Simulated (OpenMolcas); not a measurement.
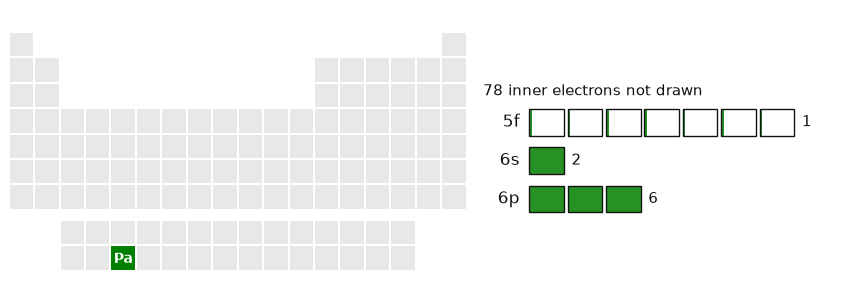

Fig. 1: Left, the place of protactinium in the periodic table; right, the outer shells of the leading configuration of the lowest level: a box for each of the 2l + 1 orbitals, shaded by the share of the shell that is filled, with the electron count at the right.

**Multiconfigurational calculation for Pa⁴⁺**

System: Pa⁴⁺, among 4 point charges of −1.5 e at 2.6 Å, tetrahedron (Td), whose field is part of the energies.
Method: state-averaged CASSCF, active space 1 electron in the shell 5f, basis ANO-RCC-VDZP, DKH2 scalar Hamiltonian, spin-orbit coupling by RASSI with atomic mean-field integrals (OpenMolcas).

**Output (extracts)**
```
--- SEWARD ---
Basis set label: PA.ANO-RCC...8S7P5D3F1G.

      Electronic valence basis set:
      ------------------
      Associated Effective Charge  91.000000 au
      Associated Actual Charge     91.000000 au
      Nuclear Model: Point charge

      Shell  nPrim  nBasis  Cartesian Spherical Contaminant
         s      27       8        X
         p      24       7        X
         d      18       5                 X
         f      14       3                 X
         g       6       1                 X
                  Relativistic Douglas-Kroll-Hess integrals:
                    - DKH order of Hamiltonian: 2
                    - DKH order of Properties : 0
                  Atomic mean-field integrals
--- RASSCF ---
Wave function specifications:
      -----------------------------

      Number of closed shell electrons          86
      Number of electrons in active shells       1
      Max number of holes in RAS1 space          0
      Max nr of electrons in RAS3 space          0
      Number of inactive orbitals               43
      Number of active orbitals                  7
      Number of secondary orbitals              34
      Spin quantum number                      0.5
      State symmetry                             1
Orbital specifications:
      -----------------------

      Symmetry species                           1
                                                 a
      Frozen orbitals                            0
      Inactive orbitals                         43
      Active orbitals                            7
      RAS1 orbitals                              0
      RAS2 orbitals                              7
      RAS3 orbitals                              0
      Secondary orbitals                        34
      Deleted orbitals                           0
      Number of basis functions                 84
      Number of CSFs                             7
      Number of root(s) required                 7
      Iter CI   SX   CI       RASSCF       Energy    max ROT     max BLB   max BLB  Level Ln srch  Step   QN
          iter iter root      energy       change     param      element    value   shift minimum  type update
 Nr of preliminary CI iterations:   1
      Total energies have been shifted. Add               -27000.00 au
        1   1    8    0  -180.21975531    0.00E+00  -1.35E-01*  41  53 1  2.11E-01*  0.38   0.00    SX    NO
        2   1    7    0  -180.31050003   -9.07E-02*  1.46E-02   37  66 1  5.00E-02*  0.48   0.00    SX    NO
        3   1    7    0  -180.31448865   -3.99E-03*  7.33E-03   43  55 1  1.48E-02*  0.47   0.00    SX    NO
        4   1    6    0  -180.31485353   -3.65E-04*  4.49E-03   43  55 1  4.33E-03*  0.47   0.00    SX    NO
        5   1    6    0  -180.31490771   -5.42E-05*  3.19E-03   42  62 1  1.83E-03*  0.47   1.72    LS   YES
        6   1    6    0  -180.31491925   -1.15E-05*  1.62E-03   38  67 1 -1.13E-03*  0.47   1.01    QN   YES
        7   1    5    0  -180.31492202   -2.77E-06*  1.22E-03   43  55 1 -4.00E-04*  0.47   1.29    QN   YES
        8   1    5    0  -180.31492258   -5.59E-07*  3.82E-04   43  55 1 -9.44E-05   0.47   1.23    QN   YES
        9   1    4    0  -180.31492262   -4.42E-08* -9.94E-05   43  59 1 -2.81E-05   0.47   1.19    QN   YES
       10   1    4    0  -180.31492263   -4.59E-09   3.13E-05   43  59 1 -1.31E-05   0.47   1.35    QN   YES
      Convergence after 10 iterations
       11   1    4    0  -180.31492263   -7.75E-10   3.13E-05   43  55 1  3.91E-06   0.47   1.35    QN   YES
      Natural orbitals and occupation numbers for root  1
      sym 1:  -0.000000   0.000000   0.000000   1.000000   0.000000   0.000000  -0.000000
      Natural orbitals and occupation numbers for root  2
      sym 1:  -0.000000   0.000000  -0.000000  -0.000000  -0.000000  -0.000000   1.000000
      Natural orbitals and occupation numbers for root  3
      sym 1:   1.000000   0.000000   0.000000   0.000000   0.000000  -0.000000   0.000000
::    RASSCF root number  1 Total energy: -27180.31628800
::    RASSCF root number  2 Total energy: -27180.31628800
::    RASSCF root number  3 Total energy: -27180.31628800
::    RASSCF root number  4 Total energy: -27180.31447374
::    RASSCF root number  5 Total energy: -27180.31447374
::    RASSCF root number  6 Total energy: -27180.31447374
::    RASSCF root number  7 Total energy: -27180.31217315
--- RASSI ---
SPIN-FREE ENERGIES:
  (Shifted by EMIN (a.u.) =     -27180.3162880048)

 SF State       Relative EMIN(au)   Rel lowest level(eV)    D:o, cm**(-1)      L_eff

     1             0.0000000000        0.0000000000              0.0000         3.0
     2             0.0000000000        0.0000000000              0.0000         3.0
     3             0.0000000000        0.0000000000              0.0000         3.0
     4             0.0018142657        0.0493686858            398.1853         3.0
     5             0.0018142657        0.0493686858            398.1853         3.0
     6             0.0018142657        0.0493686858            398.1853         3.0
     7             0.0041148527        0.1119708470            903.1058         3.0
     Dipole printing threshold changed to   1.00000000E+00

++ Dipole transition strengths (spin-free states):
   -----------------------------------------------
     for osc. strength at least  1.00000000E+00

  ( Max oscillator strength is only    2.2926986022713588E-006 )
--
Eigenvalues of complex Hamiltonian:
   -----------------------------------
  (Shifted by EMIN (a.u.) =     -27180.3162880048)

 SO State       Relative EMIN(au)   Rel lowest level(eV)    D:o, cm**(-1)     J-value

     1            -0.0159462162        0.0000000002              0.0000         1.8
     2            -0.0159462162        0.0000000002              0.0000         1.9
     3            -0.0159462162        0.0000000000              0.0000         2.1
     4            -0.0159462162        0.0000000000              0.0000         2.1
     5            -0.0138996332        0.0556903594            449.1730         2.0
     6            -0.0138996332        0.0556903594            449.1730         2.0
     7             0.0124215145        0.7719252769           6225.9972         2.8
     8             0.0124215145        0.7719252769           6225.9972         2.8
     9             0.0136302109        0.8048155819           6491.2754         2.9
    10             0.0136302109        0.8048155819           6491.2754         2.8
    11             0.0136302109        0.8048155820           6491.2754         2.7
    12             0.0136302109        0.8048155820           6491.2754         2.7
    13             0.0156677792        0.8602606402           6938.4700         2.8
    14             0.0156677792        0.8602606402           6938.4700         2.8
Weights of the five most important spin-orbit-free states for each spin-orbit state.

 SO State  Total energy (au)           Spin-free states, spin, and weights
 -------------------------------------------------------------------------------------------------------
    1        -0.015946       3 0.5  0.3530    1 0.5  0.2348    6 0.5  0.1451    4 0.5  0.1175    2 0.5  0.0830
    2        -0.015946       3 0.5  0.3527    1 0.5  0.2338    6 0.5  0.1389    4 0.5  0.1091    2 0.5  0.0844
    3        -0.015946       2 0.5  0.3640    1 0.5  0.2151    5 0.5  0.1379    4 0.5  0.1118    3 0.5  0.0918
    4        -0.015946       2 0.5  0.3631    1 0.5  0.2107    5 0.5  0.1533    4 0.5  0.1005    3 0.5  0.0971
    5        -0.013900       7 0.5  0.3907    5 0.5  0.2031    4 0.5  0.2031    6 0.5  0.2031    1 0.5  0.0000
    6        -0.013900       7 0.5  0.3907    5 0.5  0.2031    4 0.5  0.2031    6 0.5  0.2031    1 0.5  0.0000
    7         0.012422       2 0.5  0.3333    1 0.5  0.3333    3 0.5  0.3333    4 0.5  0.0000    5 0.5  0.0000
    8         0.012422       2 0.5  0.3333    1 0.5  0.3333    3 0.5  0.3333    4 0.5  0.0000    6 0.5  0.0000
    9         0.013630       6 0.5  0.2781    4 0.5  0.2300    3 0.5  0.1739    5 0.5  0.1628    1 0.5  0.1104
   10         0.013630       6 0.5  0.2754    4 0.5  0.2008    5 0.5  0.1947    3 0.5  0.1775    1 0.5  0.1086
   11         0.013630       5 0.5  0.2847    4 0.5  0.2173    2 0.5  0.1752    6 0.5  0.1689    1 0.5  0.1073
   12         0.013630       5 0.5  0.2523    4 0.5  0.2464    2 0.5  0.1757    6 0.5  0.1721    1 0.5  0.1126
```

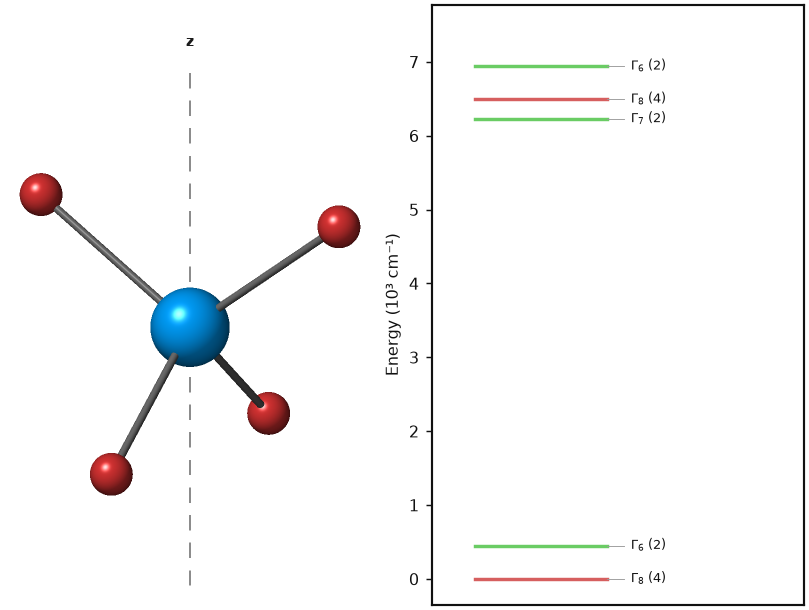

Fig. 2: Pa⁴⁺ (5f) among 4 point charges of −1.5 e at 2.6 Å, arranged as: tetrahedron (Td), with its levels. Labels give the representation in O, Td, D4 or D3 as the site allows (double group for half-integer spin) where it could be assigned and, in brackets, the degeneracy; spin-free states, where drawn, share the zero of the spin-orbit levels. The ground level is Γ₈, 4-fold degenerate, 100 % from states of spin multiplicity 2, effective J = 2.50, with |mJ| = 1/2 the largest share (50 %). The next level lies at 449 cm⁻¹ (Γ₆). The lowest J multiplet spreads over 449 cm⁻¹.

**Input file**
```
&GATEWAY
Coord
1

Pa 0.0 0.0 0.0
Basis=ANO-RCC-VDZP
Group=NoSym
NoMove
AngMom=0.0 0.0 0.0
AMFI
XField
4 Angstrom 0
1.501111 1.501111 1.501111 -1.500000
1.501111 -1.501111 -1.501111 -1.500000
-1.501111 1.501111 -1.501111 -1.500000
-1.501111 -1.501111 1.501111 -1.500000
&SEWARD
&RASSCF
FileOrb=start.orb
Symmetry=1
Spin=2
nActEl=1 0 0
Inactive=43
Ras2=7
CIRoot=7 7 1
SDav=7
CIMx=300
Iter=120 100
PrWF=0.3
OrbListing=Nothing
MaxOrb=0
>>> COPY $Project.JobIph JOB001
&RASSI
NrOfJobIphs=1 7
1 2 3 4 5 6 7
IphNames
JOB001
EJob
SpinOrbit
DIPRint=1.0
SOCoupling=1000.0
Subsets=2
Property=9
'ANGMOM' 1 'ANGMOM' 2 'ANGMOM' 3 'MLTPL  1' 1 'MLTPL  1' 2 'MLTPL  1' 3
'AMFI' 1 'AMFI' 2 'AMFI' 3
SOProperty=3
'ANGMOM' 1 'ANGMOM' 2 'ANGMOM' 3
```

The file start.orb holds starting orbitals from an earlier step. A driver script formed the levels outside the program, from RASSI's spin-orbit matrix and the active-space energies, averaged over the components of each term or state.

Run as:
```bash
OMP_NUM_THREADS=1 MOLCAS_MEM=2252 MOLCAS_PROJECT=a pymolcas a.inp > a.log  # once for each step of the input, in one work folder
```

**Summary**

- outcome: converged
- energy of the lowest spin-free term: −27180.31629 hartree
- energy of the lowest spin-orbit level: −27180.33223 hartree
- largest spread among components of a term: 0.0 cm⁻¹
- hardware: 1 thread of Arm Neoverse V1, 24 GiB of memory available, shared host
- wall time: 4.2 s

**Notes**

Limits: point charges have no covalency.
